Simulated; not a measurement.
# How phonons limit the conductivity of Mo

Mo (space group Im3̄m, No. 229), with a = 3.163 Å. Computed with PBE: phonons by linear response on 8 × 8 × 8 wavevectors and couplings interpolated to a 44 × 44 × 44 mesh, at the computed lattice constants.

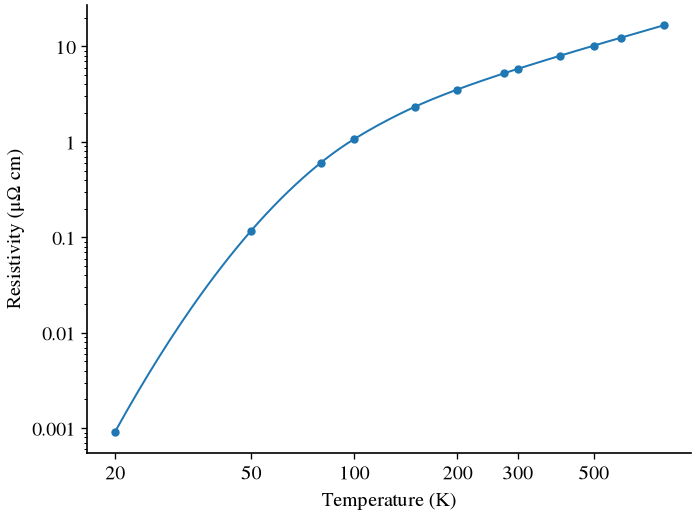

At 300 K scattering by phonons gives 5.82 μΩ cm. The measured resistivity of Mo is 5.52 μΩ cm, so the calculation is 5 % too high. Above room temperature the resistivity rises as T to the power 1.07, almost in proportion to T. Between 20 and 50 K the resistivity rises as T to the power 5.3: fewer phonons are excited, and those that are scatter electrons through small angles. Impurities, defects and surfaces, which add to the resistivity of a real sample, are left out.

Run time: 6.8 min on 1 × NVIDIA GB200 (shared by up to 2 runs) with 16 threads of Arm Neoverse V2, shared host (DFPT phonons and electron-phonon coupling, PBE, Mo, 1 atom, k-mesh 24×24×24, cutoff 420 eV, q-mesh 8×8×8, dense mesh 44×44×44).
